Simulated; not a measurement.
# Formation energy and levels of the vacancy V_B in BP (F-43m), part 2 of 2

Aim: at which Fermi levels does V_B in BP (F-43m) change its charge? The model is a cell of 64 host atoms with 1 B taken out.

Place-levels on r2SCAN runs: charge-transition levels and formation energies with image-charge correction and potential alignment at the atomic sites; PAW set soft_1.

So far: The structure; Charge states.

## Step 3: Placing the levels, r2SCAN

A charged cell interacts with its images and the background, and its potential has another zero than the host's. place-levels removes the first by a point-charge model, screened by the static dielectric constant since the ions have relaxed around the charge, and the second by comparing potentials at atoms far from the defect.

The host is a run of the defect-free crystal in the same cutoffs, grids and k-points, so that basis and sampling errors cancel in part in the differences. The host is run in a cell of 8 atoms on a matching mesh. Its band edges are searched through the zone by a band path, so the gap is smaller than, or equal to, that on the mesh. Chemical potentials are energies per atom of B (alpha-rhombohedral (B12)), run with the same functional and cutoff.

levels.point.yaml reads:

```yaml
host:
  run: host.point.run
states: [qm3.point.run, qm2_M1.point.run, qm1.point.run, q0_M1.point.run, qp1.point.run, qm1_M2.point.run, qp1_M2.point.run]
geometry_from:
  qm3.point.run: qm3.relax.run
  qm2_M1.point.run: qm2_M1.relax.run
  qm1.point.run: qm1.relax.run
  q0_M1.point.run: q0_M1.relax.run
  qp1.point.run: qp1.relax.run
  qm1_M2.point.run: qm1_M2.relax.run
  qp1_M2.point.run: qp1_M2.relax.run
  host.point.run: host.relax.run
chemical_potentials:
  B:
    energy: -156.554104
    dataset: <sha256 of the dataset>
epsilon: 9.31
static_epsilon: 9.42
vertical:
  - { from: qm3.point.run, to: qm3.point_neutral.run }
  - { from: qm2_M1.point.run, to: qm2_M1.point_neutral.run }
  - { from: qm1.point.run, to: qm1.point_neutral.run }
  - { from: qp1.point.run, to: qp1.point_neutral.run }
  - { from: qm1_M2.point.run, to: qm1_M2.point_neutral.run }
  - { from: qp1_M2.point.run, to: qp1_M2.point_neutral.run }
```

Run with:

```sh
dft place-levels levels.point.yaml -- --threads 4 --pin off --max-ram 7536MiB
```

The log of the run:

```text
[... repeated set-up lines and file paths are left out, and long positions are rounded to six places ...]
(+1/0) 0.075 eV above the valence edge, 1.292 eV under the conduction edge
(0/-1) 0.508 eV above the valence edge, 0.859 eV under the conduction edge
(-1/-2) 1.338 eV above the valence edge, 0.029 eV under the conduction edge
(-2/-3) 1.370 eV above the valence edge (+1.774 eV without the band-filling correction), in the conduction band
formation energy of charge +1: +4.342 eV with the Fermi level at the valence edge
formation energy of charge 0: +4.417 eV with the Fermi level at the valence edge
formation energy of charge -1: +4.926 eV with the Fermi level at the valence edge
formation energy of charge -2: +6.264 eV with the Fermi level at the valence edge
formation energy of charge -3: +7.635 eV with the Fermi level at the valence edge
vertical -3 to 0: no energy, since no alignment is typed
  the change from vertical[0].from (qm3.point.run) to vertical[0].to (qm3.point_neutral.run): by its potential at epsilon 9.31 it stands at 0.510 0.509 0.510, with an rms radius of about 3.5 Å (2.0 2.0 2.0 Å across the planes of the cell's vectors); [...]
vertical -2 to 0: no energy, since no alignment is typed
  the change from vertical[1].from (qm2_M1.point.run) to vertical[1].to (qm2_M1.point_neutral.run): by its potential at epsilon 9.31 it stands at 0.498 0.505 0.501, with an rms radius of about 3.5 Å (2.0 2.0 2.1 Å across the planes of the cell's vectors); [...]
vertical -1 to 0: no energy, since no alignment is typed
  the change from vertical[2].from (qm1.point.run) to vertical[2].to (qm1.point_neutral.run): by its potential at epsilon 9.31 it stands at 0.503 0.503 0.504, with an rms radius of about 3.7 Å (2.2 2.2 1.9 Å across the planes of the cell's vectors); [...]
vertical +1 to 0: no energy, since no alignment is typed
  the change from vertical[3].from (qp1.point.run) to vertical[3].to (qp1.point_neutral.run): by its spins about the atoms it stands at 0.536 0.565 0.582, with an rms radius of about 3.6 Å (2.1 2.1 2.1 Å across the planes of the cell's vectors); [...]
vertical -1 to 0: no energy, since no alignment is typed
  the change from vertical[4].from (qm1_M2.point.run) to vertical[4].to (qm1_M2.point_neutral.run): by its spins about the atoms it stands at 0.395 0.395 0.495, with an rms radius of about 3.5 Å (2.0 2.0 2.2 Å across the planes of the cell's vectors); [...]
vertical +1 to 0: no energy, since no alignment is typed
  the change from vertical[5].from (qp1_M2.point.run) to vertical[5].to (qp1_M2.point_neutral.run): by its spins about the atoms it stands at 0.491 0.518 0.492, with an rms radius of about 3.3 Å (1.9 1.9 1.9 Å across the planes of the cell's vectors); [...]
  edges by r2scan, gap 1.368 eV; the host is sampled to repeats of 25.66 Å
  the defect's cells are sampled to repeats of 25.66 Å, like sampling
  charge +1: -29182.3785 eV with its correction of -0.055 eV, at epsilon 9.42, aligned at sites: -0.2940 eV, mean over 35 atomic sites at or beyond 4.54 Å from the host's site at [0.4999, 0.4999, 0.4999] by the defect at [0.5000, 0.5000, 0.5000], with [...]
  charge 0: +0.000 eV for its dipole among its images, +0.003 omitted
  states[3] (q0_M1.point.run): levels filled in part (TS 0.004 eV): its energy is of no whole electron's
  charge -1: -29163.2569 eV with its correction of +0.382 eV, at epsilon 9.42, aligned at sites: -0.1433 eV, mean over 35 atomic sites at or beyond 4.54 Å from the host's site at [0.4999, 0.4999, 0.4999] by the defect at [0.5000, 0.5000, 0.5000], with [...]
  charge -2: -29152.6495 eV with its correction of +1.140 eV, at epsilon 9.42, aligned at sites: -0.0919 eV, mean over 35 atomic sites at or beyond 4.54 Å from the host's site at [0.4999, 0.4999, 0.4999] by the defect at [0.5000, 0.5000, 0.5000], with [...]
  states[1] (qm2_M1.point.run): levels filled in part (TS 0.003 eV): its energy is of no whole electron's
  charge -3: -29141.6069 eV with its correction of +2.279 eV, at epsilon 9.42, aligned at sites: -0.0425 eV, mean over 35 atomic sites at or beyond 4.54 Å from the host's site at [0.4999, 0.4999, 0.4999] by the defect at [0.5000, 0.5000, 0.5000], with [...]
  charge +1: states[6] (qp1_M2.point.run) stands 0.171 eV higher, with a moment of 2.00 μB against 0.00
  states[6] (qp1_M2.point.run): levels filled in part (TS 0.005 eV): its energy is of no whole electron's
  charge -1: states[2] (qm1.point.run) stands 0.174 eV higher, with a moment of 0.00 μB against 2.00
  of states[4] (qp1.point.run): it parts from the run at its places by a charge that spreads by about 2.1 Å along one vector (1.6 Å or more is wide), by the spins about the atoms, where the cell does not tell a trapped carrier from a band state. [...]
  of states[3] (q0_M1.point.run): its displacements don't fall off away from the defect: farther atoms stand 0.012 Å off the host's places. [...]
  of states[5] (qm1_M2.point.run): it parts from the run at its places by a charge that spreads by about 2.2 Å along one vector (1.6 Å or more is wide), by the spins about the atoms, where the cell does not tell a trapped carrier from a band state. [...]
  of states[1] (qm2_M1.point.run): it parts from the run at its places by a charge that spreads by about 2.1 Å along one vector (1.6 Å or more is wide), by its potential at epsilon 9.31, taken for that of held ions (one typed too small widens it), where the [...]
  of states[0] (qm3.point.run): it parts from the run at its places by a charge that spreads by about 2 Å along one vector (1.6 Å or more is wide), by its potential at epsilon 9.31, taken for that of held ions (one typed too small widens it), where the cell [...]
  of states[6] (qp1_M2.point.run): it parts from the run at its places by a charge that spreads by about 1.9 Å along one vector (1.6 Å or more is wide), by the spins about the atoms, where the cell does not tell a trapped carrier from a band state. [...]
  of states[2] (qm1.point.run): it parts from the run at its places by a charge that spreads by about 2.2 Å along one vector (1.6 Å or more is wide), by its potential at epsilon 9.31, taken for that of held ions (one typed too small widens it), where the cell [...]
  of vertical[0].from (qm3.point.run): its sublattices stand up to 0.0020 Å off the host's, which by the two runs' forces adds about -0.01 eV to its energy against the host's, and moves the band edges: relax the crystal first, and build the cells on it; [...]
  vertical[0].to (qm3.point_neutral.run): levels filled in part (TS 0.006 eV): its energy is of no whole electron's
  of vertical[0].to (qm3.point_neutral.run): stability_check_not_made
  vertical[1].from (qm2_M1.point.run): levels filled in part (TS 0.003 eV): its energy is of no whole electron's
  of vertical[1].from (qm2_M1.point.run): stability_check_not_made; [...]
  vertical[1].to (qm2_M1.point_neutral.run): levels filled in part (TS 0.001 eV): its energy is of no whole electron's
  of vertical[1].to (qm2_M1.point_neutral.run): stability_check_not_made
  of vertical[2].from (qm1.point.run): it parts from the run at its places by a charge that spreads by about 2.2 Å along one vector (1.6 Å or more is wide), by its potential at epsilon 9.31, taken for that of held ions (one typed too small widens it), where [...]
  of vertical[2].to (qm1.point_neutral.run): stability_check_not_made
  of vertical[3].from (qp1.point.run): its displacements don't fall off away from the defect: farther atoms stand 0.017 Å off the host's places. [...]
  vertical[3].to (qp1.point_neutral.run): levels filled in part (TS 0.004 eV): its energy is of no whole electron's
  of vertical[3].to (qp1.point_neutral.run): its displacements don't fall off away from the defect: farther atoms stand 0.017 Å off the host's places. [...]
  of vertical[4].from (qm1_M2.point.run): stability_check_not_made; [...]
  vertical[4].to (qm1_M2.point_neutral.run): levels filled in part (TS 0.004 eV): its energy is of no whole electron's
  of vertical[4].to (qm1_M2.point_neutral.run): it set out from the moments of a save, which an earlier run chose (saved_moments_taken); stability_check_not_made
  vertical[5].from (qp1_M2.point.run): levels filled in part (TS 0.005 eV): its energy is of no whole electron's
  of vertical[5].from (qp1_M2.point.run): its moments are held at its close (magnetization.spin_locking), by a field of 0.060 eV a Bohr magneton, and its energy and levels are of the state that this holds: a run that lets them go can end lower; [...]
  vertical[5].to (qp1_M2.point_neutral.run): levels filled in part (TS 0.004 eV): its energy is of no whole electron's
  of vertical[5].to (qp1_M2.point_neutral.run): it set out from the moments of a save, which an earlier run chose (saved_moments_taken); stability_check_not_made
```

Run time: 0.57 s. Hardware: 4 threads of Intel Xeon 6975P-C (Granite Rapids), shared host.

Levels between the charges placed, in eV above the valence top:

```
        gap (eV)  (+1/0)  (0/−1)  (−1/−2)  (−2/−3)
r2SCAN      1.37    0.08    0.51     1.34     1.37
```

Corrections by state:

```
charge  moment (μB)  image terms and alignment (eV)  band filling (eV)  ε used  over the lowest of its charge, as the program ranks them, band filling apart (eV)
    +1          0.0                          -0.055                  -    9.42                                                                              0.000
     0          1.0                           0.000                  -       -                                                                              0.000
    −1          2.0                           0.382                  -    9.42                                                                              0.000
    −2          1.0                           1.140                  -    9.42                                                                              0.000
    −3          0.0                           2.279             -0.403    9.42                                                                              0.000
    +1          2.0                          -0.029                  -    9.42                                                                              0.171
    −1          0.0                           0.386                  -    9.42                                                                              0.174
```

The charged structures listed were also run neutral, and place-levels reads from each pair, by the potential or the spins, how wide the charge is by which they differ; that can be the carrier of either run.

```csv
charge,rms radius (Å),spread where it is widest against the cell (Å),wide from (Å),reading
+1,3.6,2.11,1.57,wide
−1,3.5,2.21,1.57,wide
−2,3.5,2.08,1.57,wide
−3,3.5,1.99,1.57,wide
```

The neutral runs of these pairs need not share the spin of the lowest neutral state, and very wide values only mean spread over the cell.

From the program's caveats on the states, each cut to its opening words:

- charge +1: it parts from the run at its places by a charge that spreads by about 2.1 Å along one vector (1.6 Å or more is wide), by the spins about the atoms, where the [...]
- charge +1: its alignment with the host at atomic sites is doubtful: the mean over the far sites moves by +0.0647 eV from their farther parts to their nearer, more than [...]
- charge +1: the host's ions (past the first shell or, of a walk that freed a part, those that it held) aren't shown at rest: they stand up to 0.046 Å off their sites, 4.22 [...]
- charge +1: its displacements don't fall off away from the defect: farther atoms stand 0.017 Å off the host's places
- charge 0 (1 μB): its displacements don't fall off away from the defect: farther atoms stand 0.012 Å off the host's places
- charge 0 (1 μB), −1 (2 μB), −2 (1 μB), +1 (2 μB): flagged: stability check not made
- charge −1 (2 μB): it parts from the run at its places by a charge that spreads by about 2.2 Å along one vector (1.6 Å or more is wide), by the spins about the atoms, where the [...]
- charge −1 (2 μB): the host's ions (past the first shell or, of a walk that freed a part, those that it held) aren't shown at rest: they stand up to 0.031 Å off their sites, 2.87 [...]
- charge −2 (1 μB): it parts from the run at its places by a charge that spreads by about 2.1 Å along one vector (1.6 Å or more is wide), by its potential at epsilon 9.31, taken [...]
- charge −2 (1 μB): the host's ions (past the first shell or, of a walk that freed a part, those that it held) aren't shown at rest: they stand up to 0.051 Å off their sites, 2.54 [...]
- charge −3: it parts from the run at its places by a charge that spreads by about 2 Å along one vector (1.6 Å or more is wide), by its potential at epsilon 9.31, taken for [...]
- charge −3: a band-filling correction moves a carrier to the host's band edge, which changes its energy by -0.403 eV
- charge −3: its alignment with the host at atomic sites is doubtful: the mean over the far sites moves by -0.0787 eV from their farther parts to their nearer, more than [...]
- charge −3: its sublattices stand up to 0.0020 Å off the host's, which by the two runs' forces adds about -0.01 eV to its energy against the host's, and moves the band [...]

The host's formation energy from the elements is -0.484 eV per atom; it sets how far the chemical potentials can move.

Limit set by the element alone; other compounds of these elements are not counted. Chemical potentials from the elements' reference states: B 0.00 eV, P -0.97 eV. Formation energies (B-rich), with the Fermi level at the valence top and at the conduction bottom (gap 1.37 eV):

| charge | at valence top (eV) | at conduction bottom (eV) | correction included (eV) |
| --- | --- | --- | --- |
| +1 | 4.34 | 5.71 | -0.06 |
| 0 | 4.42 | 4.42 | 0.00 |
| −1 | 4.93 | 3.56 | 0.38 |
| −2 | 6.26 | 3.53 | 1.14 |
| −3 | 7.63 | 3.53 | 1.88 |

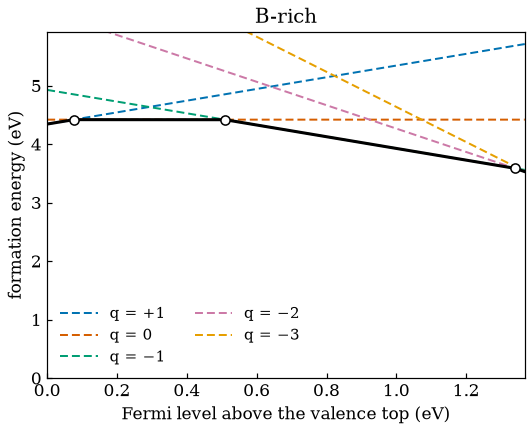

Formation energy against Fermi level; the thick line follows the lowest charge state and circles mark the transition levels.

Limit set by the element alone; other compounds of these elements are not counted. Chemical potentials from the elements' reference states: P 0.00 eV, B -0.97 eV. Formation energy by charge state (P-rich; gap 1.37 eV):

```
charge  at valence top (eV)  at conduction bottom (eV)  correction included (eV)
    +1                 3.37                       4.74                     -0.06
     0                 3.45                       3.45                      0.00
    −1                 3.96                       2.59                      0.38
    −2                 5.30                       2.56                      1.14
    −3                 6.67                       2.56                      1.88
```

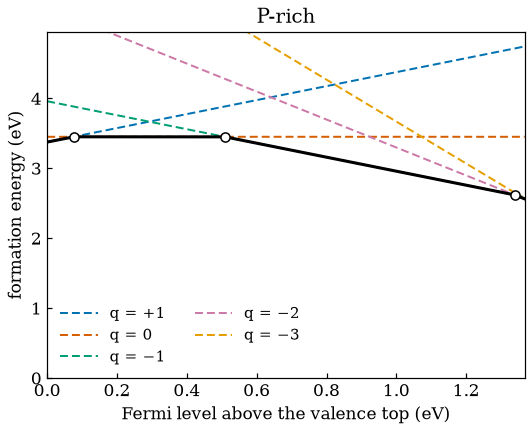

Formation energy against Fermi level; the thick line follows the lowest charge state and circles mark the transition levels.

The charge transition levels (eV, zero at the valence-band top of the host):

|  | conduction bottom | valence top |
| --- | --- | --- |
| V_B | 1.37 | 0.00 |

```
       level  energy (eV)
V_B   (+1/0)         0.08
V_B   (0/−1)         0.51
V_B  (−1/−2)         1.34
V_B  (−2/−3)         1.37
```

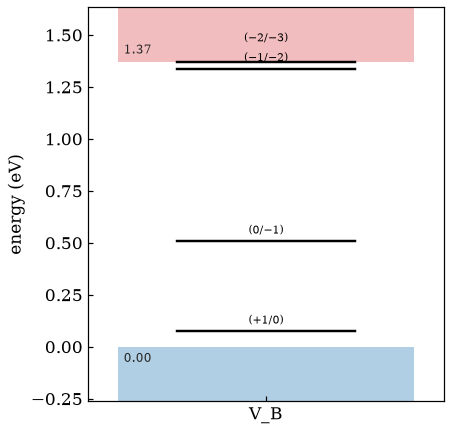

Charge transition levels. Shaded: valence and conduction bands.

## Step 4: Effect of the sampling

The relaxations' own energies give the levels at their sampling, for comparison.

levels.relax_mesh.yaml reads:

```yaml
host:
  run: host.relax.run
states: [qm3.relax.run, qm2_M1.relax.run, qm1.relax.run, q0_M1.relax.run, qp1.relax.run, qm1_M2.relax.run, qp1_M2.relax.run]
chemical_potentials:
  B:
    energy: -156.554104
    dataset: <sha256 of the dataset>
```

Run with:

```sh
dft place-levels levels.relax_mesh.yaml -- --threads 4 --pin off --max-ram 7536MiB
```

The log of the run:

```text
(+1/0) 0.030 eV beneath the valence edge, in the valence band
(0/-1) 0.453 eV above the valence edge, 0.901 eV under the conduction edge
(-1/-2) 1.339 eV above the valence edge, 0.015 eV under the conduction edge
[...]
formation energy of charge +1: +4.395 eV with the Fermi level at the valence edge
formation energy of charge 0: +4.365 eV with the Fermi level at the valence edge
formation energy of charge -1: +4.818 eV with the Fermi level at the valence edge
formation energy of charge -2: +6.157 eV with the Fermi level at the valence edge
formation energy of charge -3: +7.617 eV with the Fermi level at the valence edge
  edges by r2scan, gap 1.354 eV; the host is sampled to repeats of 12.83 Å
[... the lines on each state left out ...]
```

The job ended after 0.15 s (4 threads).

Levels between neighbouring charges, in eV above the valence top:

```
                        gap (eV)  (+1/0)  (0/−1)  (−1/−2)  (−2/−3)
one point at (¼, ¼, ¼)      1.35   -0.03    0.45     1.34     1.46
  a 2×2×2 shifted mesh      1.37    0.08    0.51     1.34     1.37
```

Going from one point at (¼, ¼, ¼) to a 2×2×2 shifted mesh moves the levels that carry no band-filling term by up to 0.11 eV and formation energies against the elements by up to 0.11 eV; band-filling terms, which differ between samplings, are in these energies.

## Step 5: Summary of results

```json
{
 "gap of the host": "1.37 eV (r2SCAN)",
 "level (plus 1/0)": "0.08 eV above the valence top",
 "level (0/minus 1)": "0.51 eV above the valence top",
 "level (minus 1/minus 2)": "1.34 eV above the valence top",
 "level (minus 2/minus 3)": "1.37 eV above the valence top, at the conduction bottom (1.77 eV above the valence top without the band-filling term)",
 "lowest of the charges placed, just above the valence top (0.02 eV)": "+1",
 "lowest of the charges placed, just below the conduction bottom (0.02 eV)": "−2",
 "lowest formation energy at mid-gap of the charges run, B-rich": "4.24 eV",
 "lowest formation energy at mid-gap of the charges run, P-rich": "3.27 eV"
}
```

In words: Of the charges placed (−3, −2, −1, 0 and +1), the lowest changes at 0.08 eV (+1/0), 0.51 eV (0/−1) and 1.34 eV (−1/−2) above the valence top, in a gap of 1.37 eV. (−1/−2) lies nearer to a band edge than the share of the finite-size correction in it (0.76 eV), and that correction holds for a localised charge alone. (+1/0) and (−1/−2) lie 0.08 and 0.03 eV from a band edge, less than the doubt on such levels. Charges above +1 were not placed, so these runs say nothing of levels that involve them. States placed: +1 at 0 μB and 2 μB; 0 at 1 μB; −1 at 2 μB and 0 μB; −2 at 1 μB; −3 at 0 μB. Other spin states or structures, where not listed, weren't placed. The program finds carriers beyond a band edge of the host and adds a band-filling term at charge −3 (-0.40 eV); steps to such a charge show no bound level, and a defect level inside a band would be read the same way. Corrections reach 2.3 eV, so the cell is small for these charges and their levels are rough. Going from one point at (¼, ¼, ¼) to a 2×2×2 shifted mesh moves the levels that carry no band-filling term by up to 0.11 eV and formation energies against the elements by up to 0.11 eV; band-filling terms, which differ between samplings, are in these energies. The program doubts the alignment of potentials for at least one state, a sign that the cell is small. Limits: r2SCAN makes the gap too small and tends to spread out bound carriers; force components of up to 0.58 eV/Å remain in a run at the final settings.

[Logs are printed without paths, hosts, clocks, repeated set-up lines and the standing remarks that a program may print on its own settings, such as how far it seeks lower states.]

[Hosts, paths, dates, database ids (printed as entryN), source tags and the programs' standing remarks are cut or masked in the printed files.]

[Where a table of states has a column of steps, it counts the stored structures, which are thinned; the runs took as many ionic steps or more.]

[A defect's name tells the site on which it was built; relaxed atoms can leave that site.]

[For some hosts the program warned that the k-mesh of the response run may be too coarse for force constants and the static dielectric constant; such warnings are not shown here.]
